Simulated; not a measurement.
# Single-point calculation, with input and output: C8H14FNOTi

- system: C8H14FNOTi
- method: RKS PBE0-DH/def2-SVPD

Some settings of this run were made unusual or wrong on purpose. The geometry comes from this level: PBE0-D4/def2-TZVP.

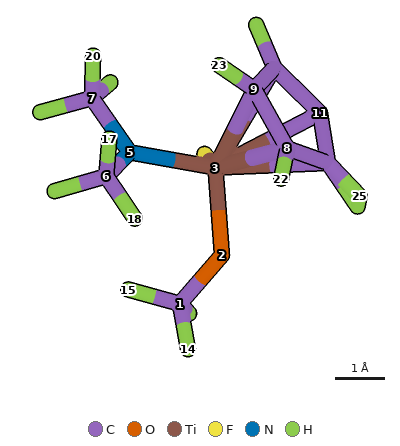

*The structure (stick view, seen at an oblique angle; atoms are numbered from 1 in the order of the input). Sticks mark near contacts.*

The input:
```yaml
crystal:
  periodic: [false, false, false]
  atoms:
    - {symbol: C, position_ang: [-1.419157, -1.544355, -2.149594]}
    - {symbol: O, position_ang: [-0.454921, -1.556344, -1.133635]}
    - {symbol: Ti, position_ang: [0.469546, -0.122978, -0.504371]}
    - {symbol: F, position_ang: [1.146260, 0.790961, -1.892805]}
    - {symbol: N, position_ang: [-0.967335, 0.997761, 0.001981]}
    - {symbol: C, position_ang: [-2.086340, 0.545466, 0.783762]}
    - {symbol: C, position_ang: [-0.791850, 2.427229, 0.041301]}
    - {symbol: C, position_ang: [1.056029, -1.382970, 1.423189]}
    - {symbol: C, position_ang: [1.262210, -0.019617, 1.722022]}
    - {symbol: C, position_ang: [2.310409, 0.447862, 0.900605]}
    - {symbol: C, position_ang: [2.755798, -0.628698, 0.104375]}
    - {symbol: C, position_ang: [1.982935, -1.757421, 0.426482]}
    - {symbol: H, position_ang: [-0.948699, -1.453010, -3.134938]}
    - {symbol: H, position_ang: [-1.984300, -2.481984, -2.123939]}
    - {symbol: H, position_ang: [-2.119170, -0.707868, -2.029652]}
    - {symbol: H, position_ang: [-3.016082, 1.025639, 0.448370]}
    - {symbol: H, position_ang: [-1.966674, 0.782590, 1.853081]}
    - {symbol: H, position_ang: [-2.209528, -0.535211, 0.688871]}
    - {symbol: H, position_ang: [-1.690013, 2.937207, -0.333358]}
    - {symbol: H, position_ang: [-0.609184, 2.793700, 1.063983]}
    - {symbol: H, position_ang: [0.047737, 2.731100, -0.587231]}
    - {symbol: H, position_ang: [0.295658, -2.020272, 1.849676]}
    - {symbol: H, position_ang: [0.706010, 0.566392, 2.438570]}
    - {symbol: H, position_ang: [2.678290, 1.462789, 0.855044]}
    - {symbol: H, position_ang: [2.088901, -2.674746, 0.251087]}
    - {symbol: H, position_ang: [2.038901, -2.724746, -0.048913]}
basis:
  gaussian: {orbitals: def2-SVPD}
hamiltonian: {xc: {name: PBE0-DH}}
```

Run on 11 CPU threads, shared host.

Command:
```bash
dft run in.yaml --threads 11 --pin off --events-out ev --progress --plain --max-ram 174080MiB --backend cuda --devices 0, --max-vram 75GiB
```

Output:
```
Functional definition: PBE0-DH
  name "PBE0-DH"
  cite "Brémond & Adamo, J. Chem. Phys. 135, 024106 (2011) doi:10.1063/1.3604569"
  cite "Perdew, Burke & Ernzerhof, Phys. Rev. Lett. 77, 3865 (1996) doi:10.1103/PhysRevLett.77.3865"
  parameter a = 1/2
  parameter c = 1/8
  exchange = (1 - a)*pbe_x + a*exact_x
  correlation = (1 - c)*pbe_c + c*(mp2_os + mp2_ss)
3715 factors; integrals over basis functions are off by at most 1.2e-3 eV
mean field evaluation 1: about -37812.7211 eV, gradient 8.6e1 eV
mean field evaluation 2: about -37813.2165 eV, gradient 8.5e1 eV
mean field evaluation 4: about -37823.7724 eV, gradient 5.2e1 eV
mean field evaluation 8: about -37829.3886 eV, gradient 1.4e0 eV
mean field evaluation 16: about -37829.4113 eV, gradient 5.0e-3 eV
mean field -37829.41129992 eV, -1390.2052235763 hartree, gradient 9.6e-6 eV, S^2 0.000000; 0 other end points of the search recorded, 0 dependent functions left out
16 core orbitals not correlated: weight in the atoms' cores, before any rotation towards them, 1.000 or more for the frozen orbitals, at most 0.000 for the correlated occupied ones
reference -37829.41133962 eV, -1390.2052250351 hartree; 38, 38 occupied and 318, 318 virtual orbitals, 3715 factors
second order -72.57278791 eV of doubles, -0.00000000 eV of singles
Total energy: -37838.48293811 eV, -1390.5386001306 hartree
```

Outcome:

- outcome: converged
- total energy: −37838.4829 eV
- mean-field energy: −37829.4113 eV
- SCF solution under orbital rotations: stable
- wall time: 16 s (CPU time 14 s)
- peak memory: 2.5 GiB

What went wrong:

A setting was made wrong on purpose: two atoms are placed far too close. The run converged all the same; its numbers are those of the faulty input and shouldn't be used.

Hardware used: one NVIDIA H100 GPU, with 11 threads of AMD EPYC 7R13. The machine was shared, and the program was a development build.
